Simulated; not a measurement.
# ZnO (P6_3mc): Li_i (void), q = 0, part 2 of 2

Wanted: the geometry of Li_i (void) at charge 0 in ZnO (P6_3mc), and the states that it brings. We take a cell of 72 host atoms with 1 Li put in.

Plane-wave PAW DFT, r2SCAN; relaxation and single points of a defect supercell.

So far: The starting structure; Relaxing the atoms, r2SCAN.

### 2. Relaxing the atoms, r2SCAN (continued)

Level of this step: plane-wave PAW DFT, r2SCAN; relaxation of all atoms of a defect supercell; PAW set soft_1.

The steps of the relaxation:

| step | energy less that of the first step (eV) | largest force component (eV/Å) |
| --- | --- | --- |
| 1 | 0.0000 | 2.6391 |
| 2 | -1.2622 | 1.6405 |
| 3 | -2.1253 | 0.2150 |
| 4 | -2.1428 | 0.0315 |
| 5 | -2.1420 | 0.0563 |
| 6 | -2.1433 | 0.0034 |

Relaxation step 5 was tried and not accepted.

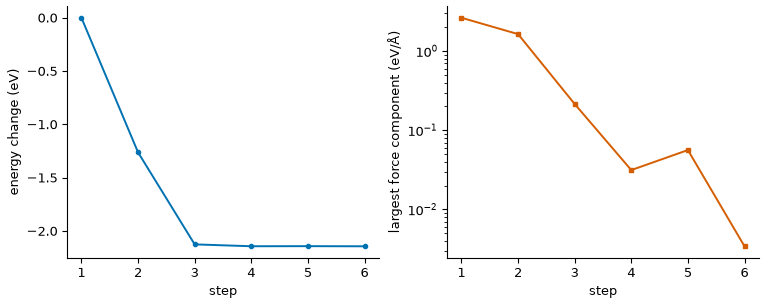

Energy and largest force along the relaxation.

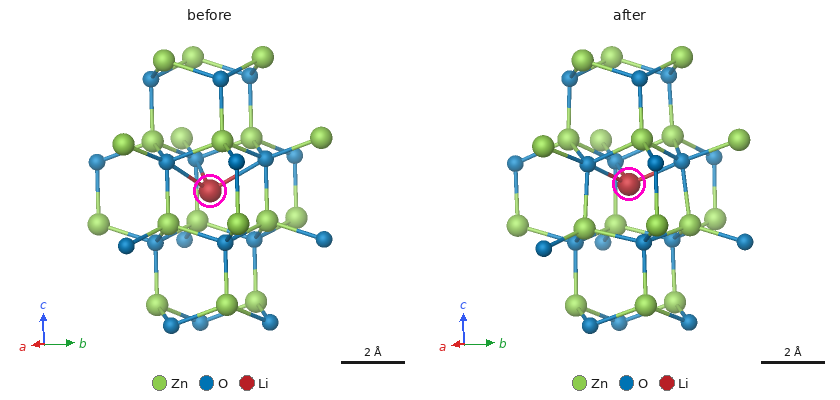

Before and after: the atoms that start within 5 Å of the centre. Li73, which moves most, is ringed if it is among them.

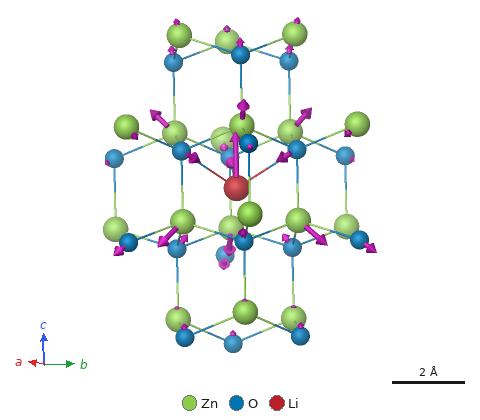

Displacements in the relaxation from the typed sites near the centre, exaggerated, the mean shift taken out; the longest in the cell stands for 0.24 Å.

The atoms that moved most (Å, from the sites as typed, ahead of the random displacement, the mean shift of all atoms taken out):

| atom | dx | dy | dz | length |
| --- | --- | --- | --- | --- |
| Li73 | 0.002 | 0.000 | 0.244 | 0.244 |
| Zn66 | -0.001 | 0.126 | -0.105 | 0.164 |
| Zn58 | 0.109 | -0.062 | -0.104 | 0.163 |
| Zn34 | -0.109 | -0.061 | -0.104 | 0.163 |
| Zn65 | 0.089 | 0.051 | 0.095 | 0.140 |
| Zn41 | -0.089 | 0.052 | 0.095 | 0.140 |
| Zn33 | 0.001 | -0.102 | 0.095 | 0.139 |
| O68 | -0.002 | -0.088 | -0.041 | 0.098 |

The largest force component ends at 0.0034 eV/Å, within the tolerance of 0.02 eV/Å. The energy fell by 2.14 eV, counted from the randomly displaced start.

Neighbours of Li73 at the end:

| atom | distance (Å) |
| --- | --- |
| O68 | 1.914 |
| O60 | 1.914 |
| O36 | 1.916 |
| Zn58 | 2.398 |
| Zn66 | 2.401 |
| Zn34 | 2.401 |
| Zn65 | 2.456 |
| Zn33 | 2.456 |
| Zn41 | 2.458 |

### 3. Single point on the relaxed structure

The relaxed structure is kept and the sampling changed to a 2×2×2 shifted mesh. This run also reports how far each state near the gap is spread, and the spin density at the nuclei.

The sampling is now a 2×2×2 shifted mesh.

q0_M1.point/input.yaml

```yaml
crystal:
  checkpoint: "../q0_M1.relax.run"
  host: checkpoint
basis:
  ecutwfc: 500
  xc_grid: 2
hamiltonian:
  xc: r2scan
  pseudopotentials: { kind: paw, paw: { folder: soft_1 } }
kpoints:
  mp_grid: { grid: [2, 2, 2], shift: [0.5, 0.5, 0.5] }
magnetization:
  spin_polarized: true
  initial_magnetization: 1
  spin_locking: { lock_magnetization: hard }
scf:
  occupations: { method: fermi_dirac, width: 0.01 }
  max_iter: 80
output:
  forces: true
  eigenvalues: true
  charged_corrections:
    epsilon: [5.3, 5.3, 5.34]
    static_epsilon: [10.07, 10.07, 10.93]
    defect_position: [0.666667, 0.666667, 0.095078]
  eigenstates: { localisation: true }
  populations: true
  efg: {}
  band_densities: [{ bands: [v1, v1] }, { bands: [c1, c1] }]
  write_density: true
  write_potential: true
  volumetric_format: npy
checkpoint:
  read: "../q0_M1.relax.run"
  write: "../q0_M1.point.run"
  compress: false
  write_wavefunctions: false
  write_every: 100000
```

Launch:

```sh
$ dft run input.yaml --threads 4 --pin off --max-ram 15073MiB --backend cpu --events-out ev --progress --plain --runs-dir out
```

Numbers of over 12 decimals in the logs are rounded to 6 here.

Log:

```text
[...]
crystal.checkpoint: the structure is that of <dir>, a `relax` run, at its step 6: its result, under r2scan at a charge of 0 e; 73 atoms read, 0 with a starting moment; crystal.structure_sha256 for this input is
[...]
Crystal: 73 atoms, lattice volume = 850.248 Å³
Basis set: ecut = 500 eV, 21561 PW (Γ), exchange–correlation on 144×144×160 points (8 copies of the dense FFT grid, shifted against one another)
Bands: 399, of which v1, the nominal top of the filled ones, is band 326 counted from 1 (325 counted from 0)
Symmetry: 1 space group operations
[...]
k-points: 4 of 8 (time reversal used)
[...]
Stability of the state it starts from, as read at its close in the collinear treatment: not read, because the mixer in use, unlike msr1, does not test its closes by its own steps (another_mixer); its run was given moments
Starting moments: Σ|m| = 1 μB on 73 of 73 sites; this step starts from the density that it was given
[...]
SCF iter   8: F=-140422.629688 eV  HF=-140422.629688 eV  |F-HF|=1.84e-8  |Δ(HF+E_count)|=   2.13e-7  Δρ=1.96e-6 (↑1.96e-6 ↓1.90e-6)  dr2=6.99e-8  dr2_τ=8.59e-10  dr2_m=5.78e-10  M=1.000 μB ∫|m|=1.024 μB  ethr=1.54e-11  ⟨swp⟩=5.5  Hψ=19284  notcnv=0
SCF 1 converged in 8 iterations: F = -140422.629688 eV  dr2 = 6.99e-8
[...]
this state was not tested for a lower state beside it, because the mixer in use, unlike msr1, does not test its closes by its own steps (another_mixer; see scf.mixing.algorithm and scf.lower_state_search)
SCF converged after 8 iterations
Magnetization: 1.0000 μB (326.0000 up, 325.0000 down)
Absolute magnetization: 1.0380 μB (∫|ρ↑−ρ↓|, with the PAW one-centre terms)
[...]
Per-site moments (μB) at R_I (Å): [(0.0020052, 0.810855), (0.00192421, 0.808353), (0.010237, 0.811998), [... 70 left out ...]
Free energy (F): -140422.629688 eV
[...]
Internal energy: -140422.629688 eV  (E = F + TS)
E sigma→0 (E₀):  -140422.629688 eV
Fermi energy:    9.273110 (↑ 9.928339, ↓ 7.964439) eV
[...]
--- Forces (eV/Å), atoms counted from 1 ---
  atom   1  Zn    -0.00517778     0.00251970     0.00617045
  atom   2  Zn     0.00772032    -0.00839345     0.00244943
  [... 31 atoms left out ...]
  atom  34  Zn     0.01104273     0.00204619     0.00281838
  [... 1 atom left out ...]
  atom  36  O      0.01920767    -0.01655196    -0.01399673
  [... 2 atoms left out ...]
  atom  39  O     -0.00891177     0.00078198    -0.00364222
  [... 7 atoms left out ...]
  atom  47  O     -0.00158233    -0.00024424     0.00206191
  [... 10 atoms left out ...]
  atom  58  Zn     0.00773250    -0.00497519     0.00223287
  [... 1 atom left out ...]
  atom  60  O     -0.00474686    -0.00135364    -0.01315620
  [... 5 atoms left out ...]
  atom  66  Zn     0.00307534    -0.00803783     0.00534189
  [... 1 atom left out ...]
  atom  68  O      0.02055003     0.00227213    -0.01496135
  [... 2 atoms left out ...]
  atom  71  O     -0.00498329     0.00657546    -0.00399465
  [... 1 atom left out ...]
  atom  73  Li    -0.01401062     0.00361065     0.01428207
  max |Σ_I F_I| component: 5.83e-3 eV/Å
--- PAW observables at the nuclei: V_zz in 10²¹ V/m², potentials from the cell's mean, atoms counted from 1 ---
  [... 66 lines on atoms farther from the defect left out ...]
  atom  34  Zn V_zz =    -4.771072   η = 0.8173   by run symmetry: allowed
            electrostatic potential = -3945.574615 V   contact ρ = 169868.410686 e/Å³   contact ρ_s (e/Å³): all electrons +0.763766, valence +0.765984
  [... 2 lines on atoms farther from the defect left out ...]
  atom  36  O  V_zz =    -0.595565   η = 0.8822   by run symmetry: allowed
[...]
atom  39  O  V_zz =    +1.157436   η = 0.7202   by run symmetry: allowed
[...]
atom  47  O  V_zz =    +1.071754   η = 0.8164   by run symmetry: allowed
[...]
atom  58  Zn V_zz =    -4.717183   η = 0.8437   by run symmetry: allowed
[...]
atom  60  O  V_zz =    +0.613387   η = 0.8930   by run symmetry: allowed
[...]
atom  66  Zn V_zz =    -4.784803   η = 0.8268   by run symmetry: allowed
[...]
atom  68  O  V_zz =    -0.607741   η = 0.8572   by run symmetry: allowed
[...]
atom  71  O  V_zz =    +1.162264   η = 0.7109   by run symmetry: allowed
[...]
atom  73  Li V_zz =    +0.200141   η = 0.0067   by run symmetry: allowed
[...]
--- Band table (eV; the first three rows and the last of 8) ---
[...]
[... further k-points left out ...]
--- Löwdin populations: 73 sites ---
  site symbol       q [e]    m [muB]
     0     Zn     10.5330     0.0163
     1     Zn     10.5302     0.0166
  [... 31 atoms left out ...]
    33     Zn     10.5394     0.0145
  [... 1 atom left out ...]
    35      O      7.3211     0.0111
  [... 2 atoms left out ...]
    38      O      7.3123     0.0113
  [... 7 atoms left out ...]
    46      O      7.3123     0.0114
  [... 10 atoms left out ...]
    57     Zn     10.5391     0.0144
  [... 1 atom left out ...]
    59      O      7.3213     0.0112
  [... 5 atoms left out ...]
    65     Zn     10.5394     0.0145
  [... 1 atom left out ...]
    67      O      7.3212     0.0111
  [... 2 atoms left out ...]
    70      O      7.3123     0.0113
  [... 1 atom left out ...]
    72     Li      2.3122     0.0204
  spilling = 0.009256 (of n_electrons = 651.000000)
--- Band densities, each state counted as filled ---
  window                                       electrons  max residual (eV)  cut levels
  bands: [v1, v1]                    1.000000 + 1.000000             2.3e-5           0
  bands: [c1, c1]                    1.000000 + 1.000000             2.2e-5           0
```

Elapsed: 7.5 min, on 4 threads of Arm Neoverse V1, shared host; peak memory 8.3 GiB; 28 min of CPU time.

Under r2SCAN at a 2×2×2 shifted mesh the largest force component on this structure is 0.02 eV/Å.

States next to the filling edge at the first k-point, on the run's own zero (eigenstates.tsv). The participation number counts the atoms that a state is spread over, of 73; bands count from 0.

| spin | band | energy (eV) | occupation | participation | largest share on | share |
| --- | --- | --- | --- | --- | --- | --- |
| down | 319 | 6.526 | 1.00 | 54.3 | O19 | 0.04 |
| down | 320 | 6.569 | 1.00 | 48.2 | O16 | 0.04 |
| down | 321 | 6.585 | 1.00 | 54.2 | O64 | 0.04 |
| down | 322 | 6.600 | 1.00 | 56.0 | O48 | 0.04 |
| down | 323 | 6.726 | 1.00 | 58.0 | O7 | 0.03 |
| down | 324 | 6.806 | 1.00 | 55.1 | O8 | 0.04 |
| down | 325 | 9.589 | 0.00 | 72.0 | O4 | 0.02 |
| down | 326 | 10.449 | 0.00 | 59.5 | Zn9 | 0.03 |
| down | 327 | 10.476 | 0.00 | 59.9 | Zn33 | 0.02 |
| down | 328 | 10.752 | 0.00 | 71.2 | O15 | 0.02 |
| down | 329 | 11.369 | 0.00 | 58.6 | O15 | 0.03 |
| up | 320 | 6.552 | 1.00 | 48.4 | O16 | 0.04 |
| up | 321 | 6.567 | 1.00 | 54.5 | O64 | 0.04 |
| up | 322 | 6.582 | 1.00 | 56.0 | O48 | 0.04 |
| up | 323 | 6.708 | 1.00 | 58.0 | O7 | 0.03 |
| up | 324 | 6.789 | 1.00 | 55.2 | O8 | 0.04 |
| up | 325 | 9.548 | 1.00 | 72.0 | O4 | 0.02 |
| up | 326 | 10.408 | 0.00 | 59.5 | Zn9 | 0.03 |
| up | 327 | 10.435 | 0.00 | 59.9 | Zn33 | 0.02 |
| up | 328 | 10.711 | 0.00 | 71.2 | O15 | 0.02 |
| up | 329 | 11.329 | 0.00 | 58.5 | O15 | 0.03 |
| up | 330 | 11.351 | 0.00 | 59.0 | O60 | 0.03 |

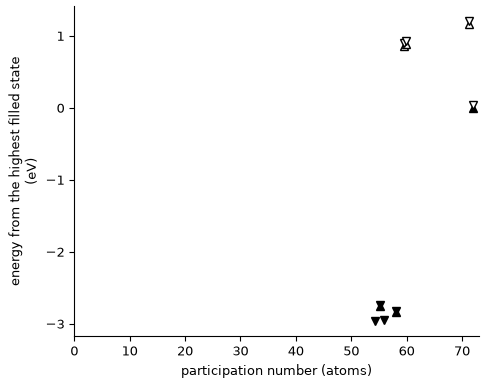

States next to the filling edge at the first k-point: energy against spread. Filled marks are occupied, open marks empty; triangles up and down are the spins.

Valence electrons by atom (Löwdin), nearest atoms first, with the excess over far atoms of the same element, which can also hold differences between inequivalent host sites (the log counts sites from 0):

| atom | distance from the centre (Å) | electrons | excess |
| --- | --- | --- | --- |
| Li73 | 0.25 | 2.312 | - |
| O68 | 2.02 | 7.321 | 0.003 |
| O60 | 2.02 | 7.321 | 0.003 |
| O36 | 2.02 | 7.321 | 0.003 |
| Zn58 | 2.27 | 10.539 | 0.007 |
| Zn66 | 2.27 | 10.539 | 0.008 |
| Zn34 | 2.28 | 10.539 | 0.008 |
| O71 | 2.41 | 7.312 | -0.006 |

The atoms' spheres hold 0.44 of the 1 μB, none over 0.02 μB.

Contact couplings A = (2/3) μ0 ge μB gN μN ρs / (2S h), for each element's most abundant magnetic isotope:

| atom | isotope | distance from the centre (Å) | contact spin density (e/Å³) | A (MHz) |
| --- | --- | --- | --- | --- |
| O4 | 17O | 5.04 | 0.485 | -43.5 |
| O52 | 17O | 5.04 | 0.476 | -42.7 |
| O12 | 17O | 5.04 | 0.475 | -42.7 |
| O63 | 17O | 4.15 | 0.462 | -41.5 |
| O15 | 17O | 4.15 | 0.459 | -41.2 |
| O55 | 17O | 4.15 | 0.458 | -41.2 |
| O35 | 17O | 4.10 | 0.455 | -40.9 |
| O67 | 17O | 4.10 | 0.455 | -40.9 |
| O28 | 17O | 3.88 | 0.451 | -40.6 |
| O20 | 17O | 3.88 | 0.451 | -40.5 |

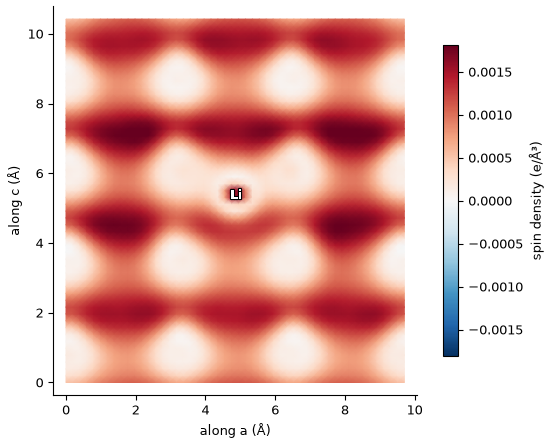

Spin density in the ac plane at fractional y = 0.667, through the centre, with atoms of Li within 0.45 Å of it.

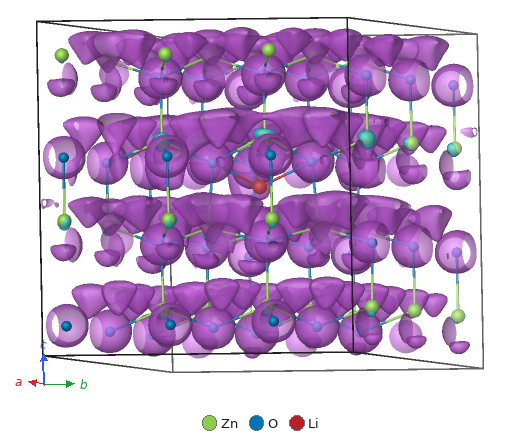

Surfaces of spin density = ±0.0015 e/Å³, which hold about 50 % of the integral of its size. The two colours are the two signs. Bonds to atoms that aren't drawn are left out.

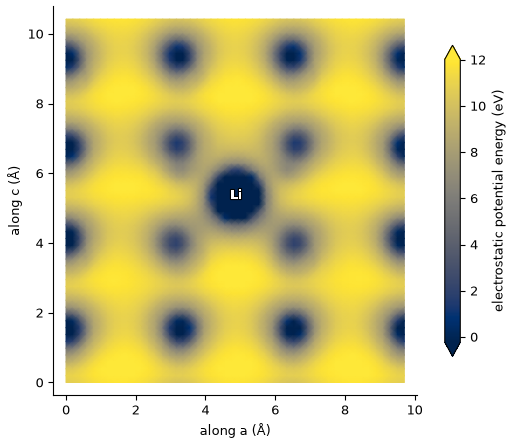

Electrostatic potential energy in the ac plane at fractional y = 0.667, through the centre, with atoms of Li within 0.45 Å of it. With pseudopotentials it is smooth inside the atoms' cores, unlike the true potential.

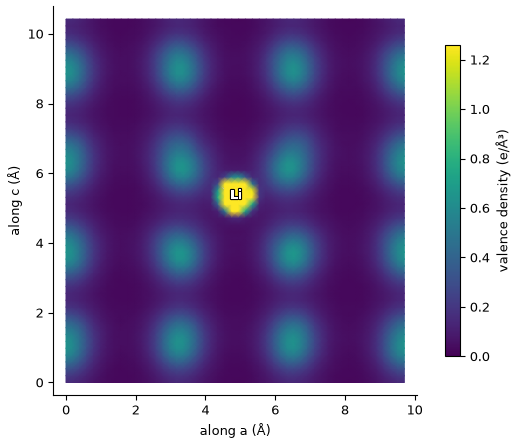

Valence density in the ac plane at fractional y = 0.667, through the centre, with atoms of Li within 0.45 Å of it. It is the smooth field of the valence electrons, not physical close to the nuclei.

From the caveats of place-levels on the r2SCAN run of this state at a 2×2×2 shifted mesh, each cut to its opening words:

- charge 0 (1 μB): a band-filling correction moves a carrier to the host's band edge, which changes its energy by -0.828 eV
- charge 0 (1 μB): its displacements don't fall off away from the defect: farther atoms stand 0.032 Å off the host's places
- charge 0 (1 μB): its moments are held at its close (magnetization.spin_locking), by a field of 0.275 eV a Bohr magneton, and its energy and levels are of the state that this [...]
- charge 0 (1 μB): flagged: stability check not made

### 4. Outcome

| Item | Value |
| --- | --- |
| charge | 0 |
| total moment | 1.00 μB, locked in the input |
| energy gained in the first finished relaxation of this state as set up | 2.14 eV, from the start as set up |
| largest displacement from the places given at the start | 0.24 Å |
| neighbours of Li73 | O 1.91, O 1.91, O 1.92, Zn 2.40, Zn 2.40, Zn 2.40, Zn 2.46, Zn 2.46, Zn 2.46 Å |
| states at the filling edge | highest filled above lowest empty |

What this shows: At charge 0 the cell relaxes by 2.14 eV from its start (a figure that depends in part on that start) in its first finished relaxation; after the last one (r2SCAN) atoms stand up to 0.24 Å from the places given at the start. place-levels (r2SCAN) holds charge 0 at 1 μB, and puts (+1/0) at 1.25 eV (with band filling) above the valence top, with a gap of 1.23 eV. The energy fell by 2.143 eV from the randomly displaced start; against the sites as typed, Li73 ends farthest off, by 0.24 Å, once the mean shift is taken out. Under r2SCAN at a 2×2×2 shifted mesh, the highest filled level lies above the lowest empty one, over k-points or spin channels, under a smearing of 0.01 eV. Under r2SCAN at a 2×2×2 shifted mesh, the place-levels run that reads this state adds a band-filling term of -0.83 eV, which it does where it finds carriers beyond a band edge of the host. Under r2SCAN the spin or a carrier reads as spread out; as far as it is, those hyperfine couplings shrink as the cell grows and aren't those of a centre alone. Keep in mind: r2SCAN makes the gap too small and tends to spread out bound carriers.

[Logs are printed without paths, hosts, clocks, repeated set-up lines and the standing remarks that a program may print on its own settings, such as how far it seeks lower states.]

[Hosts, paths, dates, database ids (printed as entryN), source tags and the programs' standing remarks are cut or masked in the printed files.]

[A defect's name tells the site on which it was built; relaxed atoms can leave that site.]

[For some hosts the program warned that the k-mesh of the response run may be too coarse for force constants and the static dielectric constant; such warnings are not shown here.]
